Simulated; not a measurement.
# NaTl: a trial structure relaxed, part 2 of 3

Where does NaTl go from the start given, structure listed in a database for this formula (Cmcm, No. 63)?

DFT r2SCAN, scalar-relativistic, plane waves, PAW. Earlier steps stand in the parts before.

### 3 The relaxation

Contents of input.yaml:

```yaml
crystal:
  lattice:
    - [4.70133142, -3.95945567, 0.0]
    - [4.70133142, 3.95945567, 0.0]
    - [0.0, 0.0, 6.33877207]
  atoms:
    - { symbol: Na, position: [0.49343195, 0.13906492, 0.25] }
    - { symbol: Na, position: [0.13906492, 0.49343195, 0.75] }
    - { symbol: Na, position: [0.50656805, 0.86093508, 0.75] }
    - { symbol: Na, position: [0.86093508, 0.50656805, 0.25] }
    - { symbol: Tl, position: [0.0, 0.0, 0.5] }
    - { symbol: Tl, position: [0.0, 0.0, 0.0] }
    - { symbol: Tl, position: [0.34401366, 0.65598634, 0.25] }
    - { symbol: Tl, position: [0.65598634, 0.34401366, 0.75] }
basis:
  ecutwfc: 500
kpoints:
  mp_grid: { grid: [6, 6, 6] }
hamiltonian:
  xc: r2scan
scf:
  occupations: { method: gaussian, width: 0.1 }
output:
  forces: true
  stress: true
  eigenvalues: true
relax:
  adjacent_minimum: "off"
  f_tol: 0.01
  max_steps: 80
  cell: { stress_tol: 0.05 }
```

Command:

```console
$ dft run input.yaml --threads 4 --pin off --max-ram 10240MiB --backend cpu --events-out ev --progress --plain --runs-dir out
```

What it wrote:

```text
Warning: RAYON_NUM_THREADS=4 ignored (pool sized by the plan → 4); use --threads N
Engine: dft, x86_64-unknown-linux-gnu
Pseudopotentials: kind: paw
Pseudopotential: Na, paw, valence charge 9, recommended cutoff 500 eV (meta_gga), Na.paw
Pseudopotential: Tl, paw, valence charge 13, recommended cutoff 500 eV (meta_gga), Tl.paw
Functional definition: r2SCAN
  parameter k0 = 0.174
  parameter k1 = 0.065
  parameter a1 = 4.9479
  exchange = r2scan_x(k0 = k0, k1 = k1, a1 = a1)
  correlation = r2scan_c
Crystal: 8 atoms, lattice volume = 235.989 Å³
Basis set: ecut = 500 eV, 5993 PW (Γ), exchange–correlation on 180×180×192 points (64 copies of the dense FFT grid, shifted against one another)
Bands: 53, of which v1, the nominal top of the filled ones, is band 44 counted from 1 (43 counted from 0)
Symmetry: 8 space group operations
Space group: Cmcm (ITA 63), of the structure as read, at distance tolerance 6.2e-5 Å
k-points: 52 of 216
Non-local potential: Na, projectors of the file, l = 0: 3, l = 1: 2, l = 2: 1
Non-local potential: Tl, projectors of the file, l = 0: 2, l = 1: 2, l = 2: 2, l = 3: 1
PAW form: soft (Blöchl's): semilocal exchange-correlation on the pseudo side does not see the compensation charge
PAW frozen core: Na, regenerated for the run's functional (the file was generated under x = pbe(κ = 0.804, μ = 0.2195149727645171), c = pbe(β = 0.06672455060314922))
PAW frozen core: Tl, regenerated for the run's functional (the file was generated under x = pbe(κ = 0.804, μ = 0.2195149727645171), c = pbe(β = 0.06672455060314922))
PAW one-centre angular grid: Na, 302 points (default); XC on 339 of its mesh's 2595 points in the sphere
PAW one-centre angular grid: Tl, 590 points (default); XC on 160 Gauss nodes
Initial density: superposition of atomic densities (neutral atoms: chi_scale 0, normalization atom), corrected by the library's trained network
Initial wavefunctions: pseudopotential atomic-orbital guess
Functional: x = r2scan, c = r2scan; τ floored in thin density (d = 2e-4 eV/Å³)
SCF iter   1: F=—  HF=-51789.775895 eV  |F-HF|=—  |Δ(HF+E_count)|=         —  Δρ=8.19e-3  dr2=1.25e-1  dr2_τ=3.75e-2  ethr=1.77e-3  ⟨swp⟩=8.1  Hψ=10245  notcnv=0
preconditioner: auto → Kerker (q_TF=auto, 2.315 Å⁻¹)  [metal: Δε(μ)=0.010 eV  Ē_g=12.604 eV  σ=0.100 eV  W_gap=0.05  n_scr=52 (ndim 8)  ℏωp=18.1 eV  f_vac=0.000  D(μ)=3.60/eV (n_scr^D=18)]
SCF iter   2: F=—  HF=-51789.769275 eV  |F-HF|=—  |Δ(HF+E_count)|=   6.62e-3  Δρ=3.23e-3  dr2=3.11e-2  dr2_τ=2.34e-3  ethr=1.42e-4  ⟨swp⟩=2.2  Hψ=5549  notcnv=0  defer=167
SCF iter   3: F=—  HF=-51789.768873 eV  |F-HF|=—  |Δ(HF+E_count)|=   4.02e-4  Δρ=1.00e-3  dr2=6.90e-3  dr2_τ=1.04e-4  ethr=3.54e-5  ⟨swp⟩=2.0  Hψ=4039  notcnv=0  defer=167
SCF iter   4: F=—  HF=-51789.770276 eV  |F-HF|=—  |Δ(HF+E_count)|=   1.40e-3  Δρ=3.73e-4  dr2=9.76e-4  dr2_τ=8.25e-6  ethr=7.84e-6  ⟨swp⟩=2.7  Hψ=3978  notcnv=0  defer=167
SCF iter   5: F=—  HF=-51789.770373 eV  |F-HF|=—  |Δ(HF+E_count)|=   9.66e-5  Δρ=1.15e-4  dr2=4.79e-5  dr2_τ=8.14e-7  ethr=1.11e-6  ⟨swp⟩=2.9  Hψ=4012  notcnv=0  defer=167
SCF iter   6: F=—  HF=-51789.770414 eV  |F-HF|=—  |Δ(HF+E_count)|=   4.13e-5  Δρ=4.47e-5  dr2=7.48e-6  dr2_τ=9.04e-8  ethr=5.45e-8  ⟨swp⟩=2.2  Hψ=3361  notcnv=0  defer=167
SCF iter   7: F=—  HF=-51789.770421 eV  |F-HF|=—  |Δ(HF+E_count)|=   7.04e-6  Δρ=1.63e-5  dr2=1.31e-6  dr2_τ=3.46e-8  ethr=8.50e-9  ⟨swp⟩=2.1  Hψ=4007  notcnv=0  defer=167
SCF iter   8: F=—  HF=-51789.770422 eV  |F-HF|=—  |Δ(HF+E_count)|=   1.03e-6  Δρ=6.26e-6  dr2=2.35e-7  dr2_τ=8.16e-9  ethr=1.48e-9  ⟨swp⟩=2.0  Hψ=4000  notcnv=0  defer=167
SCF iter   9: F=-51789.770422 eV  HF=-51789.770422 eV  |F-HF|=1.51e-8  |Δ(HF+E_count)|=   9.83e-8  Δρ=2.47e-6  dr2=3.33e-8  dr2_τ=2.25e-9  ethr=1.14e-10  ⟨swp⟩=10.6  Hψ=10685  notcnv=0
SCF 1 converged in 9 iterations: F = -51789.770422 eV  dr2 = 3.33e-8
relax step   1: F+E_penalty+E_count = -51789.77042233 eV  Δ(F+E_penalty+E_count) = +0.000e0 eV  max|allowed force component| = 2.252e-2 eV/Å  Δτ_max = 0.0000 Å  P = -0.066 GPa  Ω = 235.989 Å³  (9 SCF iters, dr2 threshold 1.00e-7 eV, accepted)
Crystal: 8 atoms, lattice volume = 235.371 Å³
Basis set: ecut = 500 eV, 5989 PW (Γ), exchange–correlation on 180×180×192 points (64 copies of the dense FFT grid, shifted against one another)
Initial density: handed on by an earlier stage of this run
Initial wavefunctions: those handed on with the density
iter 1 solved again at ethr=1.08e-6 eV; its pass at ethr=3.10e-3 eV (dr2=9.47e-4 eV) is discarded
SCF iter   1: F=—  HF=-51789.741248 eV  |F-HF|=—  |Δ(HF+E_count)|=         —  Δρ=6.93e-4  dr2=8.85e-4  dr2_τ=2.15e-2  ethr=1.08e-6  ⟨swp⟩=2.3  Hψ=13690  notcnv=0
preconditioner: auto → Kerker (q_TF=auto, 2.316 Å⁻¹)  [metal: Δε(μ)=0.015 eV  Ē_g=12.440 eV  σ=0.100 eV  W_gap=0.08  n_scr=52 (ndim 8)  ℏωp=18.1 eV  f_vac=0.000  D(μ)=3.78/eV (n_scr^D=22)]
SCF iter   2: F=—  HF=-51789.780286 eV  |F-HF|=—  |Δ(HF+E_count)|=   3.90e-2  Δρ=4.66e-4  dr2=4.02e-4  dr2_τ=3.42e-5  ethr=1.01e-6  ⟨swp⟩=2.2  Hψ=5528  notcnv=0
SCF iter   3: F=—  HF=-51789.780278 eV  |F-HF|=—  |Δ(HF+E_count)|=   8.26e-6  Δρ=1.66e-4  dr2=8.44e-5  dr2_τ=2.26e-6  ethr=4.57e-7  ⟨swp⟩=2.6  Hψ=4148  notcnv=0
SCF iter   4: F=—  HF=-51789.780292 eV  |F-HF|=—  |Δ(HF+E_count)|=   1.47e-5  Δρ=5.09e-5  dr2=8.98e-6  dr2_τ=4.50e-7  ethr=9.59e-8  ⟨swp⟩=2.4  Hψ=4744  notcnv=0
SCF iter   5: F=—  HF=-51789.780299 eV  |F-HF|=—  |Δ(HF+E_count)|=   6.51e-6  Δρ=2.00e-5  dr2=1.85e-6  dr2_τ=4.84e-8  ethr=1.02e-8  ⟨swp⟩=2.8  Hψ=4847  notcnv=0
SCF iter   6: F=-51789.780299 eV  HF=-51789.780299 eV  |F-HF|=9.27e-9  |Δ(HF+E_count)|=   7.06e-7  Δρ=1.01e-5  dr2=4.69e-7  dr2_τ=4.72e-9  ethr=9.09e-10  ⟨swp⟩=6.4  Hψ=10427  notcnv=0
SCF 2 converged in 6 iterations: F = -51789.780299 eV  dr2 = 4.69e-7
relax step   2: F+E_penalty+E_count = -51789.78029949 eV  Δ(F+E_penalty+E_count) = -9.877e-3 eV  max|allowed force component| = 1.702e-2 eV/Å  Δτ_max = 0.0142 Å  P = +0.009 GPa  Ω = 235.371 Å³  energy of the carried Pulay correction = +2.983e-5 eV  (6 SCF iters, dr2 threshold 8.00e-7 eV, accepted)
Crystal: 8 atoms, lattice volume = 235.434 Å³
Basis set: ecut = 500 eV, 5973 PW (Γ), exchange–correlation on 180×180×192 points (64 copies of the dense FFT grid, shifted against one another)
iter 1 solved again at ethr=3.13e-6 eV; its pass at ethr=3.10e-3 eV (dr2=2.76e-3 eV) is discarded
SCF iter   1: F=—  HF=-51789.682469 eV  |F-HF|=—  |Δ(HF+E_count)|=         —  Δρ=1.21e-3  dr2=2.74e-3  dr2_τ=6.29e-2  ethr=3.13e-6  ⟨swp⟩=1.1  Hψ=12377  notcnv=0
preconditioner: auto → Kerker (q_TF=auto, 2.316 Å⁻¹)  [metal: Δε(μ)=0.032 eV  Ē_g=12.441 eV  σ=0.100 eV  W_gap=0.17  n_scr=52 (ndim 8)  ℏωp=18.1 eV  f_vac=0.000  D(μ)=3.80/eV (n_scr^D=22)]
SCF iter   2: F=—  HF=-51789.784144 eV  |F-HF|=—  |Δ(HF+E_count)|=   1.02e-1  Δρ=8.50e-4  dr2=1.21e-3  dr2_τ=1.05e-4  ethr=3.12e-6  ⟨swp⟩=2.2  Hψ=5532  notcnv=0
SCF iter   3: F=—  HF=-51789.784091 eV  |F-HF|=—  |Δ(HF+E_count)|=   5.37e-5  Δρ=2.88e-4  dr2=3.04e-4  dr2_τ=5.30e-6  ethr=1.37e-6  ⟨swp⟩=2.7  Hψ=4797  notcnv=0
SCF iter   4: F=—  HF=-51789.784138 eV  |F-HF|=—  |Δ(HF+E_count)|=   4.73e-5  Δρ=1.01e-4  dr2=5.58e-5  dr2_τ=1.86e-6  ethr=3.45e-7  ⟨swp⟩=2.9  Hψ=4876  notcnv=0
SCF iter   5: F=—  HF=-51789.784170 eV  |F-HF|=—  |Δ(HF+E_count)|=   3.19e-5  Δρ=2.97e-5  dr2=4.98e-6  dr2_τ=1.52e-7  ethr=6.34e-8  ⟨swp⟩=2.7  Hψ=4363  notcnv=0
SCF iter   6: F=—  HF=-51789.784171 eV  |F-HF|=—  |Δ(HF+E_count)|=   1.62e-6  Δρ=1.30e-5  dr2=7.25e-7  dr2_τ=1.43e-8  ethr=5.66e-9  ⟨swp⟩=2.3  Hψ=4735  notcnv=0
SCF iter   7: F=-51789.784172 eV  HF=-51789.784172 eV  |F-HF|=2.73e-8  |Δ(HF+E_count)|=   3.21e-7  Δρ=4.80e-6  dr2=7.61e-8  dr2_τ=1.89e-9  ethr=2.60e-10  ⟨swp⟩=6.4  Hψ=11323  notcnv=0
SCF 3 converged in 7 iterations: F = -51789.784172 eV  dr2 = 7.61e-8
relax step   3: F+E_penalty+E_count = -51789.78417181 eV  Δ(F+E_penalty+E_count) = -3.872e-3 eV  max|allowed force component| = 2.508e-2 eV/Å  Δτ_max = 0.0256 Å  P = +0.000 GPa  Ω = 235.434 Å³  energy of the carried Pulay correction = +2.679e-5 eV  (7 SCF iters, dr2 threshold 2.29e-7 eV, accepted)
[... 13 lines left out ...]
relax step   4: F+E_penalty+E_count = -51789.78439620 eV  Δ(F+E_penalty+E_count) = -2.244e-4 eV  max|allowed force component| = 2.478e-2 eV/Å  Δτ_max = 0.0119 Å  P = -0.003 GPa  Ω = 235.649 Å³  energy of the carried Pulay correction = +1.639e-5 eV  (7 SCF iters, dr2 threshold 3.93e-8 eV, accepted)
[... 15 lines left out ...]
relax step   5: F+E_penalty+E_count = -51789.78475012 eV  Δ(F+E_penalty+E_count) = -3.539e-4 eV  max|allowed force component| = 1.054e-3 eV/Å  Δτ_max = 0.0096 Å  P = +0.002 GPa  Ω = 235.425 Å³  energy of the carried Pulay correction = +2.718e-5 eV  (10 SCF iters, dr2 threshold 3.84e-8 eV, accepted)
Basis set: ecut = 500 eV, 5989 PW (Γ), exchange–correlation on 192×192×192 points (64 copies of the dense FFT grid, shifted against one another)
Initial wavefunctions: pseudopotential atomic-orbital guess (no wavefunctions were taken with the density)
iter 1 solved again at ethr=2.74e-8 eV; its pass at ethr=3.10e-3 eV (dr2=2.41e-5 eV) is discarded
SCF iter   1: F=—  HF=-51789.784573 eV  |F-HF|=—  |Δ(HF+E_count)|=         —  Δρ=6.41e-5  dr2=2.14e-7  dr2_τ=2.85e-7  ethr=2.74e-8  ⟨swp⟩=3.2  Hψ=17196  notcnv=0
preconditioner: auto → Kerker (q_TF=auto, 2.316 Å⁻¹)  [metal: Δε(μ)=0.012 eV  Ē_g=12.436 eV  σ=0.100 eV  W_gap=0.07  n_scr=52 (ndim 8)  ℏωp=18.1 eV  f_vac=0.000  D(μ)=3.86/eV (n_scr^D=22)]
SCF iter   2: F=—  HF=-51789.784693 eV  |F-HF|=—  |Δ(HF+E_count)|=   1.20e-4  Δρ=3.24e-5  dr2=5.21e-8  dr2_τ=9.71e-7  ethr=2.44e-10  ⟨swp⟩=2.0  Hψ=5068  notcnv=0
SCF iter   3: F=—  HF=-51789.784770 eV  |F-HF|=—  |Δ(HF+E_count)|=   7.69e-5  Δρ=1.45e-6  dr2=7.43e-10  dr2_τ=1.53e-9  ethr=5.92e-11  ⟨swp⟩=2.0  Hψ=5068  notcnv=0
SCF iter   4: F=—  HF=-51789.784770 eV  |F-HF|=—  |Δ(HF+E_count)|=   1.28e-7  Δρ=3.64e-7  dr2=2.70e-10  dr2_τ=2.70e-11  ethr=1.00e-12  ⟨swp⟩=7.9  Hψ=11816  notcnv=0
SCF iter   5: F=—  HF=-51789.784770 eV  |F-HF|=—  |Δ(HF+E_count)|=   2.71e-9  Δρ=1.54e-7  dr2=9.00e-11  dr2_τ=1.67e-12  ethr=1.00e-12  ⟨swp⟩=3.0  Hψ=4797  notcnv=0
SCF iter   6: F=-51789.784770 eV  HF=-51789.784770 eV  |F-HF|=2.91e-11  |Δ(HF+E_count)|=  2.11e-10  Δρ=5.71e-8  dr2=1.95e-11  dr2_τ=5.08e-13  ethr=1.00e-12  ⟨swp⟩=4.0  Hψ=7974  notcnv=0
SCF 6 converged in 6 iterations: F = -51789.784770 eV  dr2 = 1.95e-11
relax step   6: F+E_penalty+E_count = -51789.78477001 eV  Δ(F+E_penalty+E_count) = -1.989e-5 eV  max|allowed force component| = 1.076e-3 eV/Å  Δτ_max = 0.0000 Å  P = +0.002 GPa  Ω = 235.425 Å³  stress off target by 8.42e-3 GPa  SCF on the basis re-selected at this cell (its energy is not comparable with the rows above)  (6 SCF iters)
basis re-selected at this cell: Δ(F+E_penalty+E_count) = -1.989e-5 eV, ΔP = +0.000 GPa vs the last step (what re-selecting the basis moved, of the pressure what is left beyond the Pulay correction that the steps carried, after the strain that the cell walked since its last selection, with what the two solves' SCF thresholds leave and, on support functions, any second-order correction that the steps lacked; it is no measure of the basis error at this ecutwfc). The dense FFT grid was sized anew with the basis: this SCF ran on 48×48×48 points, the steps before it on 45×45×48, so part of this shift can come from that change (see relax.cell in the input reference). This SCF's stress stands 8.42e-3 GPa from its target on what of the cell is left free (relax.cell.stress_tol is 5.00e-2 GPa) and its largest allowed force component is 1.08e-3 eV/Å (relax.f_tol is 1.00e-2 eV/Å): within both
SCF converged after 6 iterations
Free energy (F): -51789.784770 eV
Harris-Foulkes:  -51789.784770 eV  (|F-HF|=2.91e-11)
Internal energy: -51789.765477 eV  (E = F + TS)
E sigma→0 (E₀):  -51789.775123 eV
Entropy (-TS):   -0.019293 eV (-2.412 meV/atom)
Fermi energy:    6.183388 eV
--- Per-component energies (eV) ---
  E_band       = -1051.162099
  E_kinetic    = 1822.368382
  E_local      = -9424.667066  (includes V_loc(G=0)·N_el)
  E_nonlocal   = 1731.135700
  E_hartree    = 3466.059410
  E_xc         = -1017.409034
  E_vxc        = -844.993039  (∫ρ·V_xc dr)
  E_paw        = -41842.049772  (= ΣΔE_a)
  E_vpaw       = -1336.389981  (= ΣTr[D̂ρ^β])
  E_aug_tail   = 0.000063  (compensation charges beyond the density's cutoff)
  E_vtau       = 69.264927  (kinetic-family band-sum trace: ∫τ·v_τ [+ j·A + Jᵃ·Aᵃ] dr)
  E_ewald      = -6529.257135
  E_core_change = 4.053975  (= ΣΔE_core)
  E_smearing   = -0.019293  (= −TS)
  E_closure    = 0.000000  (closes the sum)
  Σ components = -51789.784770   (vs F -51789.784770, Δ=0.00e0)
--- Forces (eV/Å), atoms counted from 1 ---
  atom   1  Na    -0.00105330    -0.00046510     0.00000000
  atom   2  Na    -0.00105330     0.00046510     0.00000000
  atom   3  Na     0.00105330     0.00046510     0.00000000
  atom   4  Na     0.00105330    -0.00046510     0.00000000
  atom   5  Tl     0.00000000     0.00000000     0.00000000
  atom   6  Tl     0.00000000     0.00000000     0.00000000
  atom   7  Tl     0.00000000    -0.00107571     0.00000000
  atom   8  Tl     0.00000000     0.00107571     0.00000000
  max |Σ_I F_I| component: 6.31e-30 eV/Å
--- Stress (GPa, compression-positive) ---
        0.002963       0.000000       0.000000
        0.000000       0.008425       0.000000
        0.000000       0.000000      -0.005593
  P = ⅓ Tr σ = 0.0019 GPa (0.019 kbar)
--- Band table (eV; the first three rows and the last of 52) ---
  k-point 0: bands = ["-49.0084", "-49.0075", "-49.0072", "-49.0065", "-19.4411", "-19.4355", "-19.4339", "-19.4299", "-19.4256", "-19.4246", "-19.4185", "-19.4181", "-19.4171", "-19.4164", "-19.4124", "-19.4099", "-6.4368", "-6.2539", "-6.1244", "-6.0773", "-5.9134", "-5.9042", "-5.8391", "-5.8303", "-5.8216", "-5.7716", "-5.7508", "-5.7108", "-5.6702", "-5.6205", "-5.6184", "-5.6157", "-5.5373", "-5.5331", "-5.4310", "-5.2233", "-2.6404", "-0.1244", "0.4580", "1.6872", "4.6802", "5.3792", "5.6708", "6.0099", "6.2993", "6.6643", "6.8930", "7.5092", "8.6007", "8.6326", "10.7153", "11.0369", "11.1908"]
  k-point 1: bands = ["-49.0083", "-49.0075", "-49.0073", "-49.0066", "-19.4402", "-19.4356", "-19.4341", "-19.4293", "-19.4273", "-19.4234", "-19.4186", "-19.4182", "-19.4174", "-19.4166", "-19.4121", "-19.4100", "-6.3713", "-6.2231", "-6.1199", "-6.0547", "-5.9019", "-5.8947", "-5.8697", "-5.8394", "-5.7951", "-5.7663", "-5.7585", "-5.7506", "-5.6424", "-5.6278", "-5.6261", "-5.6208", "-5.5616", "-5.5301", "-5.4574", "-5.2775", "-2.5378", "-0.3770", "0.5326", "1.4617", "5.0415", "5.4359", "5.5072", "6.0084", "6.0660", "6.3408", "7.5648", "8.1444", "8.3908", "8.8264", "10.2440", "10.8608", "11.1500"]
  k-point 2: bands = ["-49.0081", "-49.0075", "-49.0073", "-49.0068", "-19.4382", "-19.4352", "-19.4348", "-19.4306", "-19.4275", "-19.4208", "-19.4207", "-19.4183", "-19.4183", "-19.4167", "-19.4115", "-19.4103", "-6.2301", "-6.1156", "-6.1146", "-6.0012", "-5.9084", "-5.8710", "-5.8685", "-5.8584", "-5.7960", "-5.7794", "-5.7727", "-5.7538", "-5.6680", "-5.6670", "-5.6259", "-5.6217", "-5.6121", "-5.5376", "-5.5057", "-5.3911", "-2.2261", "-1.0193", "0.7345", "1.2163", "4.5284", "5.1023", "5.8710", "6.1988", "6.4258", "7.0413", "7.3270", "8.8615", "8.8933", "9.7001", "9.7326", "10.0877", "10.3385"]
  k-point 51: bands = ["-49.0077", "-49.0077", "-49.0071", "-49.0071", "-19.4392", "-19.4392", "-19.4301", "-19.4301", "-19.4249", "-19.4249", "-19.4202", "-19.4202", "-19.4178", "-19.4178", "-19.4101", "-19.4101", "-6.1392", "-6.1392", "-5.9421", "-5.9421", "-5.9374", "-5.9374", "-5.8039", "-5.8039", "-5.7885", "-5.7885", "-5.7875", "-5.7875", "-5.7417", "-5.7417", "-5.6290", "-5.6290", "-5.6053", "-5.6053", "-5.4790", "-5.4790", "-1.3785", "-1.3785", "0.6470", "0.6470", "4.1803", "4.1803", "4.2914", "4.2914", "9.1663", "9.1663", "9.3181", "9.3181", "10.1364", "10.1364", "11.1188", "11.1188", "11.7939"]
--- Relaxed structure (5 steps of the walk, 5 accepted, 1 SCFs on fresh bases) ---
  F+E_penalty+E_count = -51789.78477001 eV   max|allowed force component| = 1.076e-3 eV/Å   (the final SCF, on the basis selected at the relaxed cell)
  cell:  # Å, volume = 235.4255 Å³
    - [4.750026931293377, -3.9883384971948357, 0.0]
    - [4.750026931293377, 3.9883384971948357, 0.0]
    - [0.0, 0.0, 6.21348658658283]
  atoms:
    - { symbol: Na, position: [0.4884812215245269, 0.1421009604916824, 0.25] }
    - { symbol: Na, position: [0.1421009604916824, 0.4884812215245269, 0.7499999999999999] }
    - { symbol: Na, position: [0.5115187784754733, 0.8578990395083179, 0.7499999999999999] }
    - { symbol: Na, position: [0.8578990395083179, 0.5115187784754733, 0.25] }
    - { symbol: Tl, position: [-2.2334840566390332e-20, 8.71955861233475e-20, 0.5] }
    - { symbol: Tl, position: [-2.2334840566390332e-20, 8.71955861233475e-20, 1.8989580346939693e-36] }
    - { symbol: Tl, position: [0.3446488028552752, 0.6553511971447248, 0.25] }
    - { symbol: Tl, position: [0.6553511971447248, 0.3446488028552752, 0.7499999999999999] }
```

Run time: 53 s. Hardware: 4 threads of Intel Xeon 6975P-C (Granite Rapids), shared host; peak memory 1.4 GiB.

Step by step:

```
step  energy from step 1 (eV/cell)  largest force component (eV/Å)  pressure (GPa)  volume (Å³)
   1                        0.0000                          0.0225           -0.07       235.99
   2                       -0.0099                          0.0170            0.01       235.37
   3                       -0.0137                          0.0251            0.00       235.43
   4                       -0.0140                          0.0248            0.00       235.65
   5                       -0.0143                          0.0011            0.00       235.43
   6                       -0.0143                          0.0011            0.00       235.43
```

Step 1 is the start. Step 6 repeats the geometry before it on a plane-wave basis chosen anew for that cell, so its energy need not be comparable with the rows above.

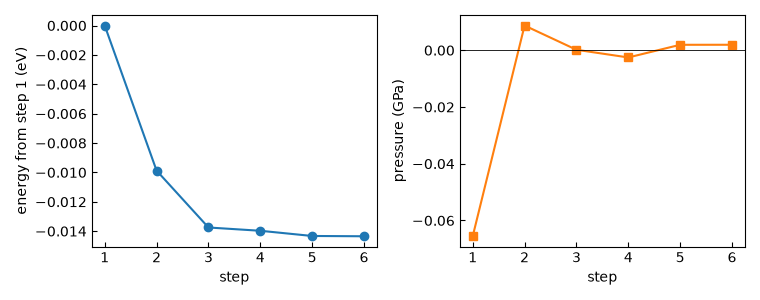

Energy and pressure along the relaxation.

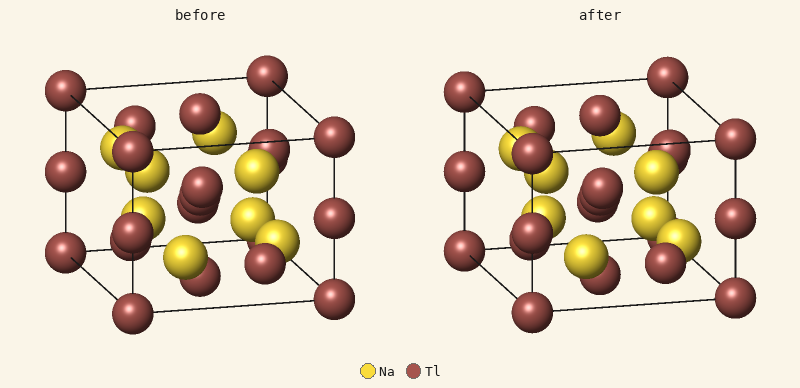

Before and after, at one scale.

Lengths and angles in the start's conventional setting:

|  | before | after | change |
| --- | --- | --- | --- |
| a (Å) | 9.403 | 9.500 | +1.0 % |
| b (Å) | 7.919 | 7.977 | +0.7 % |
| c (Å) | 6.339 | 6.213 | -2.0 % |
| volume (Å³/atom) | 29.50 | 29.43 | -0.2 % |
| shortest distance (Å) | 3.152 | 3.107 | -1.4 % |
| space group (0.01 Å) | Cmcm | Cmcm | same |

The run keeps the 8 symmetry operations of the start, so it could not have lowered the symmetry.

(Continued in part 3 of 3.)
